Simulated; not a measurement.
# AlSiH₃ (triplet): correlated methods under varied settings at distance Al1–H4 along a hydrogen transfer = 1.722 Å

What do other methods and options give for AlSiH₃ (triplet) at this geometry, and how long do they take?

Method: the settings change from run to run; program: unnamed code, Gaussian basis.

15 further runs of the same task are left out: 9 for a known fault of the program, 1 for a mislabelled method, 5 that didn't finish.

## Step 1: The system

The geometry derives from fragments relaxed apart (PBE0/def2-TZVP) and kept rigid, so it is no stationary point. A hydrogen atom is moved between rigid fragments.

5 atoms, charge 0, spin multiplicity 3.

Atoms are counted from 1 here; the program's logs count them from 0.

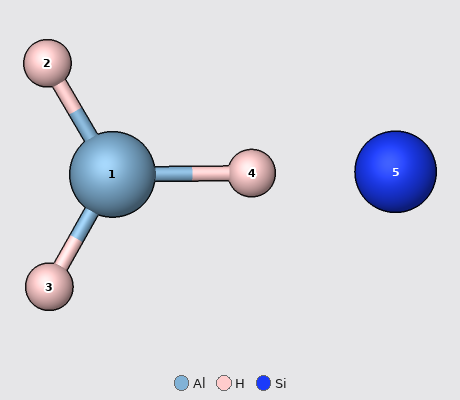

The geometry (aluminium light blue, hydrogen pink, silicon blue); atoms are numbered from 1 in the order of the file.

## Step 2: BCCD on UHF/6-31G*

in.yaml reads:

```yaml
crystal:
  periodic: [false, false, false]
  atoms:
    - {symbol: Al, position_ang: [-1.696460, 0.000000, 0.000000]}
    - {symbol: H, position_ang: [-2.489384, 1.373384, 0.000000]}
    - {symbol: H, position_ang: [-2.489384, -1.373384, 0.000000]}
    - {symbol: H, position_ang: [0.025540, 0.000000, 0.000000]}
    - {symbol: Si, position_ang: [1.807540, 0.000000, 0.000000]}
basis:
  gaussian: {orbitals: "6-31G*"}
magnetization: {spin_polarized: true, initial_magnetization: 2}
correlation: {method: bccd, electrons: outside_noble_gas}
accuracy: high
```

On the command line:

```sh
dft run in.yaml --threads 1 --pin off --events-out ev --progress --plain --max-ram 2393MiB
```

Log (excerpt; [...] marks lines left out):

```text
Functional definition: HF
  name "HF"
  cite "Fock, Z. Phys. 61, 126 (1930) doi:10.1007/BF01340294"
  parent pbe
[...]
822 factors; integrals over basis functions are off by at most 4.9e-9 eV
[...]
mean field -14488.71360305 eV, -532.4504041092 hartree, gradient 7.2e-8 eV, S^2 2.022200; 3 other end points of the search recorded, 0 dependent functions left out
determinant -14488.71360305 eV, -532.4504041092 hartree, with singles and doubles -14492.35567131 eV, -532.5842476492 hartree
determinant -14487.24928804 eV, -532.3965915252 hartree, with singles and doubles -14491.04292576 eV, -532.5360051402 hartree
determinant -14487.20930101 eV, -532.3951220291 hartree, with singles and doubles -14490.99883561 eV, -532.5343848568 hartree
determinant -14486.44535320 eV, -532.3670474647 hartree, with singles and doubles -14490.30610104 eV, -532.5089273312 hartree
10 core orbitals not correlated: weight in the atoms' cores, before any rotation towards them, 1.000 or more for the frozen orbitals, at most 0.000 for the correlated occupied ones
reference -14488.71360305 eV, -532.4504041092 hartree; 6, 4 occupied and 28, 30 virtual orbitals, 822 factors
second order -2.70246133 eV of doubles, -0.00000000 eV of singles
cycle   1  -3.63918561 eV  change    2.9e-3 eV  update   6.2e-3
[...]
cycle  23  -3.63542706 eV  change   3.2e-10 eV  update  5.8e-10
Total energy: -14492.34903011 eV, -532.5840035895 hartree
```

It took 3.7 s on 1 thread of Arm Neoverse V1, shared host.

From the report: ⟨S²⟩ of the determinant 2.022 (pure triplet: 2.00); correlation -3.6354 eV; largest double amplitude 0.06.

## Step 3: CISDT/6-31G

in.yaml, as its differences from that of step 2:

```diff
@@ -9,5 +9,5 @@
 basis:
-  gaussian: {orbitals: "6-31G*"}
-magnetization: {spin_polarized: true, initial_magnetization: 2}
-correlation: {method: bccd, electrons: outside_noble_gas}
-accuracy: high
+  gaussian: {orbitals: 6-31G}
+magnetization: {spin_polarized: false, initial_magnetization: 2}
+correlation: {active_space: {ras: {orbitals: [4, 2, 16], electrons: 10, max_holes: 3, max_particles: 3}, fixed_orbitals: true}}
+scf: {lower_state_search: full}
```

Launched as before.

Log (excerpt; [...] marks lines left out):

```text
Functional definition: HF
  name "HF"
  cite "Fock, Z. Phys. 61, 126 (1930) doi:10.1007/BF01340294"
  parent pbe
[...]
374 factors; integrals over basis functions are off by at most 1.6e-4 eV
[...]
mean field -14487.80885276 eV, -532.4171551494 hartree, gradient 3.9e-6 eV, S^2 2.000000; 10 other end points of the search recorded, 0 dependent functions left out
reference -14487.80885276 eV, -532.4171551494 hartree; 16, 14 occupied and 16, 18 virtual orbitals, 374 factors
state -14490.20947669 eV, -532.5053764516 hartree
Total energy: -14490.20947669 eV, -532.5053764516 hartree
```

Run time: 5.5 s. Hardware: 1 thread of Arm Neoverse V1, shared host.

From the report: 205,128 determinants.

## Step 4: CISD/STO-3G

in.yaml, as its differences from that of step 3:

```diff
@@ -9,5 +9,4 @@
 basis:
-  gaussian: {orbitals: 6-31G}
+  gaussian: {orbitals: STO-3G}
 magnetization: {spin_polarized: false, initial_magnetization: 2}
-correlation: {active_space: {ras: {orbitals: [4, 2, 16], electrons: 10, max_holes: 3, max_particles: 3}, fixed_orbitals: true}}
-scf: {lower_state_search: full}
+correlation: {active_space: {ras: {orbitals: [14, 2, 5], electrons: 30, max_holes: 2, max_particles: 2}, fixed_orbitals: true}}
```

Launched as before.

Log:

```text
Functional definition: HF
  name "HF"
  cite "Fock, Z. Phys. 61, 126 (1930) doi:10.1007/BF01340294"
  parent pbe
  exchange = exact_x
  correlation = 0
221 factors; integrals over basis functions are off by at most 8.6e-5 eV
mean field evaluation 1: about -14316.3487 eV, gradient 1.5e1 eV
mean field evaluation 2: about -14316.3523 eV, gradient 1.5e1 eV
mean field evaluation 4: about -14317.6468 eV, gradient 1.0e0 eV
mean field evaluation 8: about -14317.6596 eV, gradient 4.4e-5 eV
mean field evaluation 16: about -14316.6982 eV, gradient 1.9e-5 eV
mean field evaluation 32: about -14316.6820 eV, gradient 1.0e-6 eV
mean field evaluation 64: about -14316.6982 eV, gradient 3.9e-5 eV
mean field -14317.65961220 eV, -526.1642858901 hartree, gradient 2.8e-6 eV, S^2 2.000000; 12 other end points of the search recorded, 0 dependent functions left out
reference -14317.65961220 eV, -526.1642858901 hartree; 16, 14 occupied and 5, 7 virtual orbitals, 221 factors
state -14319.75365665 eV, -526.2412406043 hartree
Total energy: -14319.75365665 eV, -526.2412406043 hartree
```

It took 1.1 s on 1 thread of Arm Neoverse V1, shared host.

From the report: 11,458 determinants.

## Step 5: NEVPT2(2,5)/cc-pVDZ

in.yaml, as its differences from that of step 4:

```diff
@@ -9,4 +9,5 @@
 basis:
-  gaussian: {orbitals: STO-3G}
+  gaussian: {orbitals: cc-pVDZ}
 magnetization: {spin_polarized: false, initial_magnetization: 2}
-correlation: {active_space: {ras: {orbitals: [14, 2, 5], electrons: 30, max_holes: 2, max_particles: 2}, fixed_orbitals: true}}
+hamiltonian: {pseudopotentials: {relativity: scalar}}
+correlation: {method: sc_nevpt2, electrons: outside_noble_gas, active_space: {window: {electrons: 2, orbitals: 5}}}
```

Same command.

Log (excerpt; [...] marks lines left out):

```text
Functional definition: HF
  name "HF"
  cite "Fock, Z. Phys. 61, 126 (1930) doi:10.1007/BF01340294"
  parent pbe
[...]
495 factors; integrals over basis functions are off by at most 1.7e-3 eV
[...]
mean field -14515.00185964 eV, -533.4164797202 hartree, gradient 2.8e-6 eV, S^2 2.000000; 2 other end points of the search recorded, 0 dependent functions left out
reference -14515.00185964 eV, -533.4164797202 hartree; 16, 14 occupied and 35, 37 virtual orbitals, 495 factors
state -14515.11207459 eV, -533.4205300448 hartree
state -14515.11207459 eV, -533.4205300448 hartree; corrected -14518.73849100 eV, -533.5537983897 hartree
WARN: 1 active orbitals are nearly empty or full. The corrections depend on them more than the energy does, and are more stable in an active space without them
Total energy: -14518.73849100 eV, -533.5537983897 hartree
Relativity: scalar
```

Wall time 2 s (1 thread of Arm Neoverse V1, shared host).

From the report: 6 determinants; active occupations 1.00, 1.00, 0.00, 0.00, 0.00. The report marks this result as in doubt.

## Step 6: HF/cc-pVDZ

in.yaml reads:

```yaml
crystal:
  periodic: [false, false, false]
  atoms:
    - {symbol: Al, position_ang: [-1.696460, 0.000000, 0.000000]}
    - {symbol: H, position_ang: [-2.489384, 1.373384, 0.000000]}
    - {symbol: H, position_ang: [-2.489384, -1.373384, 0.000000]}
    - {symbol: H, position_ang: [0.025540, 0.000000, 0.000000]}
    - {symbol: Si, position_ang: [1.807540, 0.000000, 0.000000]}
basis:
  gaussian: {orbitals: cc-pVDZ, point_charges: [{charge: -1.00, position_ang: [4.315, -0.760, 0.575]}]}
magnetization: {spin_polarized: true, initial_magnetization: 2}
hamiltonian: {xc: hf}
scf: {lower_state_search: off}
output: {forces: true, orbitals: {seedname: orbitals}}
```

Same command.

Log (excerpt; [...] marks lines left out):

```text
Functional definition: HF
  name "HF"
  cite "Fock, Z. Phys. 61, 126 (1930) doi:10.1007/BF01340294"
  parent pbe
[...]
495 factors; integrals over basis functions are off by at most 1.7e-3 eV
[...]
mean field -14490.10749978 eV, -532.5016288695 hartree, gradient 2.2e-6 eV, S^2 2.014879; 0 other end points of the search recorded, 0 dependent functions left out
[...]
reference -14490.10749978 eV, -532.5016288695 hartree; 16, 14 occupied and 35, 37 virtual orbitals, 495 factors
Total energy: -14490.10749978 eV, -532.5016288695 hartree
Atom 0 at    -1.696460     0.000000     0.000000 Å, force     1.586692     0.048205    -0.070301 eV/Å
Atom 1 at    -2.489384     1.373384     0.000000 Å, force    -0.028883     0.015476     0.020844 eV/Å
Atom 2 at    -2.489384    -1.373384     0.000000 Å, force     0.007488    -0.006025     0.015562 eV/Å
Atom 3 at     0.025540     0.000000     0.000000 Å, force    -2.654812     0.028890    -0.025722 eV/Å
Atom 4 at     1.807540     0.000000     0.000000 Å, force     2.102531    -0.477756     0.346053 eV/Å
Dipole moment:     0.270895    -0.143115     0.111661 e Å
Checks for a lower state left out: stability, starts, cluster_reference, orbital_swaps, neighbouring_geometries, increment
```

Wall time 0.54 s (1 thread of Arm Neoverse V1, shared host).

From the report: ⟨S²⟩ of the determinant 2.015 (pure triplet: 2.00).

## Step 7: NEVPT2(8,6)/def2-SVP

in.yaml reads:

```yaml
crystal:
  periodic: [false, false, false]
  atoms:
    - {symbol: Al, position_ang: [-1.696460, 0.000000, 0.000000]}
    - {symbol: H, position_ang: [-2.489384, 1.373384, 0.000000]}
    - {symbol: H, position_ang: [-2.489384, -1.373384, 0.000000]}
    - {symbol: H, position_ang: [0.025540, 0.000000, 0.000000]}
    - {symbol: Si, position_ang: [1.807540, 0.000000, 0.000000]}
basis:
  gaussian: {orbitals: def2-SVP}
magnetization: {spin_polarized: false, initial_magnetization: 2}
correlation: {method: sc_nevpt2, electrons: valence, active_space: {window: {electrons: 8, orbitals: 6}}}
scf: {lower_state_search: off}
```

The command is unchanged.

Log (excerpt; [...] marks lines left out):

```text
Functional definition: HF
  name "HF"
  cite "Fock, Z. Phys. 61, 126 (1930) doi:10.1007/BF01340294"
  parent pbe
[...]
482 factors; integrals over basis functions are off by at most 1.8e-3 eV
[...]
mean field -14484.80956658 eV, -532.3069334152 hartree, gradient 1.3e-6 eV, S^2 2.000000; 0 other end points of the search recorded, 0 dependent functions left out
reference -14484.80956658 eV, -532.3069334152 hartree; 16, 14 occupied and 35, 37 virtual orbitals, 482 factors
state -14485.19572647 eV, -532.3211245293 hartree
state -14485.19572647 eV, -532.3211245293 hartree; corrected -14488.26233874 eV, -532.4338204517 hartree
WARN: 1 active orbitals are nearly empty or full. The corrections depend on them more than the energy does, and are more stable in an active space without them
Total energy: -14488.26233874 eV, -532.4338204517 hartree
Checks for a lower state left out: stability, starts, cluster_reference, orbital_swaps, neighbouring_geometries, increment
```

It took 1.3 s on 1 thread of Arm Neoverse V1, shared host.

From the report: 100 determinants; active occupations 2.00, 2.00, 1.98, 1.00, 1.00, 0.02. The report marks this result as in doubt.

## Step 8: BCCD on UHF/cc-pVDZ

in.yaml, as its differences from that of step 7:

```diff
@@ -9,5 +9,5 @@
 basis:
-  gaussian: {orbitals: def2-SVP}
-magnetization: {spin_polarized: false, initial_magnetization: 2}
-correlation: {method: sc_nevpt2, electrons: valence, active_space: {window: {electrons: 8, orbitals: 6}}}
-scf: {lower_state_search: off}
+  gaussian: {orbitals: cc-pVDZ}
+magnetization: {spin_polarized: true, initial_magnetization: 2}
+correlation: {method: bccd, electrons: outside_noble_gas, diis_vectors: 2}
+output: {forces: true}
```

Same command.

Log (excerpt; [...] marks lines left out):

```text
Functional definition: HF
  name "HF"
  cite "Fock, Z. Phys. 61, 126 (1930) doi:10.1007/BF01340294"
  parent pbe
[...]
495 factors; integrals over basis functions are off by at most 1.7e-3 eV
[...]
mean field -14489.62590614 eV, -532.4839306294 hartree, gradient 8.6e-6 eV, S^2 2.029504; 5 other end points of the search recorded, 0 dependent functions left out
determinant -14489.62590614 eV, -532.4839306294 hartree, with singles and doubles -14494.31769428 eV, -532.6563506634 hartree
determinant -14488.18001427 eV, -532.4307950831 hartree, with singles and doubles -14493.00235088 eV, -532.6080126849 hartree
determinant -14488.14152564 eV, -532.4293806521 hartree, with singles and doubles -14492.95818388 eV, -532.6063895778 hartree
determinant -14487.40293958 eV, -532.4022381152 hartree, with singles and doubles -14492.22924591 eV, -532.5796016013 hartree
10 core orbitals not correlated: weight in the atoms' cores, before any rotation towards them, 1.000 or more for the frozen orbitals, at most 0.000 for the correlated occupied ones
reference -14489.62590614 eV, -532.4839306294 hartree; 6, 4 occupied and 35, 37 virtual orbitals, 495 factors
second order -3.55526567 eV of doubles, -0.00000000 eV of singles
cycle   1  -4.68915265 eV  change    2.6e-3 eV  update   6.8e-3
[...]
cycle  16  -4.68532993 eV  change    3.1e-8 eV  update   6.1e-7
[...]
Total energy: -14494.31123607 eV, -532.6561133284 hartree
Atom 0 at    -1.696460     0.000000     0.000000 Å, force     0.654685    -0.000000    -0.000000 eV/Å
Atom 1 at    -2.489384     1.373384     0.000000 Å, force     0.252974     0.009715    -0.000000 eV/Å
Atom 2 at    -2.489384    -1.373384     0.000000 Å, force     0.252974    -0.009715    -0.000000 eV/Å
Atom 3 at     0.025540     0.000000     0.000000 Å, force    -1.156930     0.000000    -0.000000 eV/Å
Atom 4 at     1.807540     0.000000     0.000000 Å, force    -0.003703     0.000000     0.000000 eV/Å
Dipole moment:    -0.623905     0.000000     0.000000 e Å
```

Run time: 5.5 s. Hardware: 1 thread of Arm Neoverse V1, shared host.

From the report: ⟨S²⟩ of the determinant 2.030 (pure triplet: 2.00); correlation -4.6853 eV; largest double amplitude 0.06.

## Step 9: All runs side by side

Where basis and cores are those of an earlier UCCSDT(Q)/cc-pVDZ run (-14494.4565 eV), and the state is the same kind, the miss against it is given. † marks a result that the program doubts.

| level | correlated | functions | energy (eV) | from UCCSDT(Q) (meV) | time |
| --- | --- | --- | --- | --- | --- |
| BCCD on UHF/6-31G* | outside noble gas | 44 | -14492.3490 |  | 3.7 s |
| CISDT/6-31G | valence | 32 | -14490.2095 |  | 5.5 s |
| CISD/STO-3G | all | 21 | -14319.7537 |  | 1.1 s |
| NEVPT2(2,5)/cc-pVDZ (relativity set) † | outside noble gas | 51 | -14518.7385 |  | 2 s |
| HF/cc-pVDZ (beside a point charge) |  | 51 | -14490.1075 |  | 0.54 s |
| NEVPT2(8,6)/def2-SVP † | valence | 51 | -14488.2623 |  | 1.3 s |
| BCCD on UHF/cc-pVDZ | outside noble gas | 51 | -14494.3112 | 145.3 | 5.5 s |

## Step 10: Results

| quantity | value |
| --- | --- |
| runs | 7 |
| quickest | HF/cc-pVDZ (beside a point charge), 0.54 s |
| slowest | CISDT/6-31G, 5.5 s |

Total energies in different bases, with other cores or another treatment of relativity can't be set against each other. CISDT/6-31G took 10 times as long as HF/cc-pVDZ (beside a point charge); the jobs differ in more than the method.
